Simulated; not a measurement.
## Sensitivity of the G0W0 gap of CaSnO3 (Megawite)

Aim: change settings of a G0W0 run on CaSnO3 (Megawite) and see what moves.

Program: an electronic-structure code. Level of theory: G0W0 on LDA, plane waves, PAW. Results are calculated unless marked as measured.

### Step 1. The structure

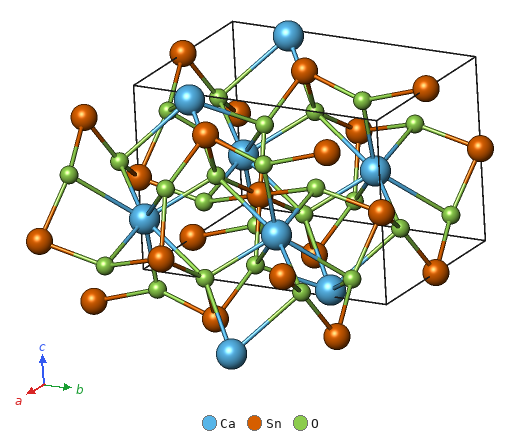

The starting structure, seen slightly off an axis (calcium blue, tin orange, oxygen green). 2×1×1 cells are drawn. Some periodic images of atoms are drawn too.

The cell and positions come from the Crystallography Open Database and are kept as given unless a step says otherwise. The default PAW set here is soft_2. Its files were made with PBE.

### Step 2. The base run: 2×2×2 mesh, 434 empty bands, screening to 84 eV

G0W0 replaces the xc potential by the self-energy, built once from these orbitals. Only a window of levels is corrected, while the sums run over the empty bands that the input names.

File input.yaml:

```yaml
crystal:
  lattice:
    - [5.681, 0.0, 0.0]
    - [0.0, 7.906, 0.0]
    - [0.0, 0.0, 5.532]
  atoms:
    - { symbol: Ca, position: [0.0509, 0.25, 0.9869] }
    - { symbol: Ca, position: [0.9491, 0.75, 0.0131] }
    - { symbol: Ca, position: [0.4491, 0.75, 0.4869] }
    - { symbol: Ca, position: [0.5509, 0.25, 0.5131] }
    - { symbol: Sn, position: [0.5, 0.0, 0.0] }
    - { symbol: Sn, position: [0.5, 0.5, 0.0] }
    - { symbol: Sn, position: [0.0, 0.0, 0.5] }
    - { symbol: Sn, position: [0.0, 0.5, 0.5] }
    - { symbol: O, position: [0.4615, 0.25, 0.0994] }
    - { symbol: O, position: [0.5385, 0.75, 0.9006] }
    - { symbol: O, position: [0.0385, 0.75, 0.5994] }
    - { symbol: O, position: [0.9615, 0.25, 0.4006] }
    - { symbol: O, position: [0.2981, 0.0514, 0.6992] }
    - { symbol: O, position: [0.7019, 0.5514, 0.3008] }
    - { symbol: O, position: [0.2019, 0.9486, 0.1992] }
    - { symbol: O, position: [0.7981, 0.4486, 0.8008] }
    - { symbol: O, position: [0.7019, 0.9486, 0.3008] }
    - { symbol: O, position: [0.2981, 0.4486, 0.6992] }
    - { symbol: O, position: [0.7981, 0.0514, 0.8008] }
    - { symbol: O, position: [0.2019, 0.5514, 0.1992] }
kpoints:
  mp_grid: { grid: [2, 2, 2] }
hamiltonian:
  xc: lda
scf:
  occupations: { method: fixed }
gw:
  n_empty_bands: 434
  ecut_chi: 84
  qp_bands: [v4, c4]
  qp_kpoints: band_edges
  screening: { model: contour_deformation }
```

Launch:

```bash
> dft run input.yaml --threads 24 --pin off --max-ram 82944MiB --backend cuda --events-out ev --progress --plain --runs-dir out --devices 1 --max-vram 78GiB
```

Numbers of over 12 decimals in the logs are rounded to 6 here.

The log of the run:

```text
GPUs: using 1 of 1 available (devices: 1).
Engine: dft, aarch64-unknown-linux-gnu
Pseudopotentials: kind: paw
Pseudopotential: Ca, paw, valence charge 10, recommended cutoff 420 eV (normal), Ca.paw
Pseudopotential: Sn, paw, valence charge 14, recommended cutoff 420 eV (normal), Sn.paw
Pseudopotential: O, paw, valence charge 6, recommended cutoff 420 eV (normal), O.paw
Functional definition: SPW92
  exchange = slater_x
  correlation = pw_c
[...]
Crystal: 20 atoms, lattice volume = 248.464 Å³
Basis set: ecut = 420 eV, 4871 PW (Γ)
Bands: 104, of which v1, the nominal top of the filled ones, is band 84 counted from 1 (83 counted from 0)
Symmetry: 8 space group operations
Space group: Pnma (ITA 62), of the structure as read, at distance tolerance 6.3e-5 Å
k-points: 8
Non-local potential: Ca, projectors of the file, l = 0: 3, l = 1: 2, l = 2: 2
Non-local potential: Sn, projectors of the file, l = 0: 2, l = 1: 2, l = 2: 2, l = 3: 2
Non-local potential: O, projectors of the file, l = 0: 2, l = 1: 2, l = 2: 1
PAW form: soft (Blöchl's): semilocal exchange-correlation on the pseudo side does not see the compensation charge
PAW frozen core: Ca, regenerated for the run's functional, and the local potential with it (the file was generated under x = pbe(κ = 0.804, μ = 0.219515), c = pbe(β = 0.066725))
PAW frozen core: Sn, regenerated for the run's functional, and the local potential with it (the file was generated under x = pbe(κ = 0.804, μ = 0.219515), c = pbe(β = 0.066725))
PAW frozen core: O, regenerated for the run's functional, and the local potential with it (the file was generated under x = pbe(κ = 0.804, μ = 0.219515), c = pbe(β = 0.066725))
PAW one-centre angular grid: Ca, 110 points (default); XC on 64 Gauss nodes
PAW one-centre angular grid: Sn, 590 points (default); XC on 64 Gauss nodes
PAW one-centre angular grid: O, 110 points (default); XC on 64 Gauss nodes
Initial density: superposition of atomic densities (neutral atoms: chi_scale 0, normalization atom), corrected by the library's trained network
Initial wavefunctions: pseudopotential atomic-orbital guess
[...]
Functional: x = slater, c = lda
SCF iter   1: F=—  HF=-37288.880539 eV  |F-HF|=—  |Δ(HF+E_count)|=         —  Δρ=1.80e-2  dr2=6.89e-1  ethr=1.77e-3  ⟨swp⟩=4.6  Hψ=2919  notcnv=0  defer=138
preconditioner: auto → Resta (q_TF=auto, 2.556 Å⁻¹)  ε∞=3.7  [insulator: Δε(μ)=2.417 eV  Ē_g=17.991 eV  n_scr=66 (ndim 8)  ℏωp=29.8 eV  f_vac=0.004  ε∞_Penn≈3.7]
SCF iter   2: F=—  HF=-37288.697528 eV  |F-HF|=—  |Δ(HF+E_count)|=   1.83e-1  Δρ=5.14e-3  dr2=2.43e-2  ethr=4.10e-4  ⟨swp⟩=2.0  Hψ=1251  notcnv=0  defer=140
SCF iter   3: F=—  HF=-37288.690241 eV  |F-HF|=—  |Δ(HF+E_count)|=   7.29e-3  Δρ=2.22e-3  dr2=6.33e-3  ethr=1.45e-5  ⟨swp⟩=2.2  Hψ=1374  notcnv=0  defer=140
SCF iter   4: F=—  HF=-37288.688667 eV  |F-HF|=—  |Δ(HF+E_count)|=   1.57e-3  Δρ=1.00e-3  dr2=1.44e-3  ethr=3.76e-6  ⟨swp⟩=1.4  Hψ=722  notcnv=0  defer=140
SCF iter   5: F=—  HF=-37288.688167 eV  |F-HF|=—  |Δ(HF+E_count)|=   5.00e-4  Δρ=2.10e-4  dr2=8.00e-5  ethr=8.54e-7  ⟨swp⟩=2.0  Hψ=876  notcnv=0  defer=140
SCF iter   6: F=—  HF=-37288.688148 eV  |F-HF|=—  |Δ(HF+E_count)|=   1.95e-5  Δρ=2.64e-5  dr2=1.37e-6  ethr=4.76e-8  ⟨swp⟩=3.0  Hψ=1601  notcnv=0  defer=130
SCF iter   7: F=—  HF=-37288.688148 eV  |F-HF|=—  |Δ(HF+E_count)|=   2.51e-7  Δρ=7.60e-6  dr2=1.38e-7  ethr=5.95e-11  ⟨swp⟩=16.0  Hψ=5119  notcnv=0
SCF iter   8: F=-37288.688147 eV  HF=-37288.688148 eV  |F-HF|=5.85e-8  |Δ(HF+E_count)|=   1.28e-8  Δρ=5.56e-6  dr2=6.57e-8  ethr=5.95e-11  ⟨swp⟩=3.0  Hψ=1764  notcnv=0
SCF 1 converged in 8 iterations: F = -37288.688147 eV  dr2 = 6.57e-8
[...]
NSCF: frozen V_eff on 8 k-points
[...]
SCF converged after 8 iterations
[...]
0    88     14.6077    -8.9204    -4.7437   -15.5367  0.8118    16.5449    16.4804  root
     1    81      8.0150   -26.0567     4.7804   -20.8902  0.7518     7.6265     7.6290  root
     1    82      8.0150   -26.0567     4.7804   -20.8902  0.7518     7.6265     7.6290  root
     1    83      8.2107   -25.9489     5.0051   -20.4838  0.7497     7.7471     7.7507  root
     1    84      8.2107   -25.9489     5.0051   -20.4838  0.7497     7.7471     7.7507  root
     1    85     12.7145   -14.6396    -3.7077   -19.8827  0.8030    14.2813    14.2500  root
     1    86     12.7145   -14.6396    -3.7077   -19.8827  0.8030    14.2813    14.2500  root
     1    87     14.4087   -13.9277    -4.3553   -19.9859  0.7923    16.1604    16.1116  root
[...]
7    85     14.1247   -14.7307    -4.1589   -20.6067  0.7897    15.8930    15.8418  root
     7    86     14.1247   -14.7307    -4.1589   -20.6067  0.7897    15.8930    15.8418  root
     7    87     14.1247   -14.7307    -4.1589   -20.6067  0.7897    15.8930    15.8418  root
     7    88     14.1247   -14.7307    -4.1589   -20.6067  0.7897    15.8930    15.8418  root
```

Wall time 4.8 s (1 × NVIDIA GB200 (shared by 2 runs) with 24 threads of Arm Neoverse V2, shared host); peak memory 1.9 GiB.

Reading the cycles: dr2 is the Hartree energy of the density residual (eV), the measure of convergence; HF is the Harris–Foulkes estimate of the energy, which meets the free energy F at convergence.

This step gave:

| Item | Value |
| --- | --- |
| bands summed | 518 |
| RPA ε∞ on this mesh (eigenvalues) | 4.422, 4.430, 4.619 |
| plane waves in the screening matrix | 427 |
| q-points in the mesh | 8 |
| G0W0 gap on the mesh | 4.112 eV |
| k of the valence top | -0.5, 0, -0.5 |
| k of the conduction bottom | 0, 0, 0 |
| starting gap on the mesh | 2.523 eV |
| Z at the valence top | 0.7519 |
| Z at the conduction bottom | 0.8047 |
| least direct G0W0 gap on the computed points | 4.205 eV |

The gap on the mesh goes from 2.52 eV to 4.11 eV, a correction of +1.59 eV. Between the two edge states, bare exchange in place of the xc potential would open the gap by 9.21 eV, and correlation takes back 7.62 eV.

### Step 3. Variant: wavefunction cutoff

input.yaml: that of step 2 with these lines changed.

```diff
@@ -33,4 +33,4 @@
 gw:
-  n_empty_bands: 434
-  ecut_chi: 84
+  n_empty_bands: 564
+  ecut_chi: 100
   qp_bands: [v4, c4]
@@ -38 +38,3 @@
   screening: { model: contour_deformation }
+basis:
+  ecutwfc: 600
```

The log of the run:

```text
GPUs: using 1 of 1 available (devices: 1).
[...]
Crystal: 20 atoms, lattice volume = 248.464 Å³
Basis set: ecut = 600 eV, 8303 PW (Γ)
Bands: 104, of which v1, the nominal top of the filled ones, is band 84 counted from 1 (83 counted from 0)
[... 1 set-up line as in the run before ...]
[...]
k-points: 8
[...]
SCF iter   1: F=—  HF=-37289.009861 eV  |F-HF|=—  |Δ(HF+E_count)|=         —  Δρ=1.78e-2  dr2=6.79e-1  ethr=1.77e-3  ⟨swp⟩=4.6  Hψ=2945  notcnv=0  defer=138
[...]
SCF iter   8: F=-37288.819957 eV  HF=-37288.819957 eV  |F-HF|=5.49e-9  |Δ(HF+E_count)|=   1.35e-8  Δρ=2.04e-6  dr2=1.00e-8  ethr=5.95e-11  ⟨swp⟩=15.0  Hψ=4678  notcnv=0
SCF 1 converged in 8 iterations: F = -37288.819957 eV  dr2 = 1.00e-8
[...]
NSCF: frozen V_eff on 8 k-points
[...]
SCF converged after 8 iterations
[...]
0    88     14.6076    -8.9194    -4.8048   -15.5361  0.8113    16.4778    16.4195  root
     1    81      8.0153   -26.0575     4.6943   -20.8938  0.7504     7.5422     7.5459  root
     1    82      8.0153   -26.0575     4.6943   -20.8938  0.7504     7.5422     7.5459  root
     1    83      8.2109   -25.9489     4.9230   -20.4864  0.7485     7.6663     7.6714  root
     1    84      8.2109   -25.9489     4.9230   -20.4864  0.7485     7.6663     7.6714  root
     1    85     12.7160   -14.6381    -3.8000   -19.8825  0.8015    14.1868    14.1604  root
     1    86     12.7160   -14.6381    -3.8000   -19.8825  0.8015    14.1868    14.1604  root
     1    87     14.4103   -13.9268    -4.4561   -19.9859  0.7909    16.0565    16.0134  root
[...]
7    85     14.1262   -14.7299    -4.2585   -20.6072  0.7883    15.7867    15.7450  root
     7    86     14.1262   -14.7299    -4.2585   -20.6072  0.7883    15.7867    15.7450  root
     7    87     14.1262   -14.7299    -4.2585   -20.6072  0.7883    15.7867    15.7450  root
     7    88     14.1262   -14.7299    -4.2585   -20.6072  0.7883    15.7867    15.7450  root
```

Run time: 7.7 s. Hardware: 1 × NVIDIA GB200 (shared by 2 runs) with 24 threads; peak memory 2.6 GiB.

The G0W0 gap on the mesh is 4.126 eV.

Against the base:

```
              setting  base  variant
          empty bands   434      564
screening cutoff (eV)    84      100
         typed cutoff     -      600
```

```
                                    quantity  variant   base
                    starting gap on the mesh    2.524  2.523
                        G0W0 gap on the mesh    4.126  4.112
least direct G0W0 gap on the computed points    4.221  4.205
                        Z at the valence top    0.751  0.752
                  Z at the conduction bottom    0.803  0.805
```

### Step 4. Variant: static remainder

This step: G0W0 on LDA, plane waves, norm-conserving pseudopotentials.

input.yaml: that of step 3 with these lines changed.

```diff
@@ -30,2 +30,3 @@
   xc: lda
+  pseudopotentials: { kind: nc }
 scf:
@@ -33,3 +34,3 @@
 gw:
-  n_empty_bands: 564
+  n_empty_bands: 262
   ecut_chi: 100
@@ -38,3 +39,2 @@
   screening: { model: contour_deformation }
-basis:
-  ecutwfc: 600
+  static_remainder: true
```

The log of the run:

```text
Warning: gw takes pair_densities: pseudo, which can misplace gaps by tens of per cent, since gw.static_remainder lacks the terms of the atoms
GPUs: using 1 of 1 available (devices: 1).
[...]
Crystal: 20 atoms, lattice volume = 248.464 Å³
Basis set: ecut = 1142.878222 eV, 21799 PW (Γ)
Bands: 104, of which v1, the nominal top of the filled ones, is band 84 counted from 1 (83 counted from 0)
[... 1 set-up line as in the run before ...]
[...]
k-points: 8
[...]
SCF iter   1: F=—  HF=-18180.899521 eV  |F-HF|=—  |Δ(HF+E_count)|=         —  Δρ=7.35e-2  dr2=1.63e1  ethr=3.10e-3  ⟨swp⟩=11.6  Hψ=4635  notcnv=0  defer=136
[...]
SCF iter   9: F=-18173.766242 eV  HF=-18173.766242 eV  |F-HF|=1.41e-8  |Δ(HF+E_count)|=   8.85e-8  Δρ=4.95e-6  dr2=4.71e-8  ethr=5.95e-11  ⟨swp⟩=16.9  Hψ=5862  notcnv=0
SCF 1 converged in 9 iterations: F = -18173.766242 eV  dr2 = 4.71e-8
[...]
G₀W₀ screening: q 1/8
[... further progress lines ...]
SCF converged after 9 iterations
Free energy (F): -18173.766242 eV
[...]
Internal energy: -18173.766242 eV  (E = F + TS)
E sigma→0 (E₀):  -18173.766242 eV
Fermi energy:    8.530184 eV
[...]
0    88     14.8223    -8.1537    -4.8200   -14.2874  0.8110    16.1633    16.1360  root
     1    81      8.2107   -24.8878     4.5103   -19.4926  0.7505     7.3111     7.3260  root
     1    82      8.2107   -24.8878     4.5103   -19.4926  0.7505     7.3111     7.3260  root
     1    83      8.4124   -25.0792     4.7717   -19.3143  0.7489     7.4002     7.4192  root
     1    84      8.4124   -25.0792     4.7717   -19.3143  0.7489     7.4002     7.4192  root
     1    85     12.8824   -12.8109    -3.7419   -17.2679  0.8001    13.6033    13.5975  root
     1    86     12.8824   -12.8109    -3.7419   -17.2679  0.8001    13.6033    13.5975  root
     1    87     14.5684   -12.1211    -4.3960   -17.3879  0.7898    15.4521    15.4392  root
[...]
7    85     14.2819   -12.8053    -4.2601   -17.9720  0.7872    15.1967    15.1885  root
     7    86     14.2819   -12.8053    -4.2601   -17.9720  0.7872    15.1967    15.1885  root
     7    87     14.2819   -12.8053    -4.2601   -17.9720  0.7872    15.1967    15.1885  root
     7    88     14.2819   -12.8053    -4.2601   -17.9720  0.7872    15.1967    15.1885  root
```

Wall time 5.5 s (1 × NVIDIA GB200 (shared by 2 runs) with 24 threads); peak memory 2.9 GiB.

Against the base:

```
              setting         base          variant
                files  default PAW  norm-conserving
          empty bands          434              262
screening cutoff (eV)           84              100
     static remainder            -             true
```

```
                                    quantity  variant   base
                    starting gap on the mesh    2.512  2.523
                        G0W0 gap on the mesh    3.914  4.112
least direct G0W0 gap on the computed points    4.002  4.205
                        Z at the valence top    0.751  0.752
                  Z at the conduction bottom    0.801  0.805
```

### Step 5. Results

```json
{
  "base": "4.11 eV, 4.8 s",
  "wavefunction cutoff": "4.13 eV, 7.7 s",
  "static remainder": "3.91 eV, 5.5 s"
}
```

Wavefunction cutoff: the gap moves by +0.01 eV (the plane-wave cutoff goes from 420 to 600 eV). The variant differs from the base in empty bands, screening cutoff and typed cutoff together, so the change can't be laid to one of them. Static remainder: the gap moves by −0.20 eV (the plane-wave cutoff goes from 420 to 1142.88 eV); such settings are too crude to quote. The variant differs from the base in files, empty bands, screening cutoff and static remainder together, so the change can't be laid to one of them. This option needs pseudo pair densities, which the log warns can misplace gaps. All runs here use a coarse mesh and modest cutoffs; they test settings and are not final values. The 2×2×2 mesh is coarse for this cell (its supercell is 11 Å along the shortest edge). The RPA ε∞ on it, from the LDA start, is 4.42, 4.43 and 4.62; such meshes misread the long-range screening, most where the gap is narrow. The many-body steps are scalar-relativistic: spin-orbit coupling is not in them.

[Paths, hosts, dates, memory and timing lines, banners, echoed tables and standing remarks are left out of the program output.]

[Logs are printed without paths, hosts, clocks, repeated set-up lines and the standing remarks that a program may print on its own settings, such as how far it seeks lower states.]

[Runs of the session that timed out or met a known fault of the program may be left out.]

[Cells called generated may have been cut or substituted from an entry of the Crystallography Open Database or the Materials Project.]

[Hosts, paths, dates, database ids (printed as entryN), source tags and the programs' standing remarks are cut or masked in the printed files.]
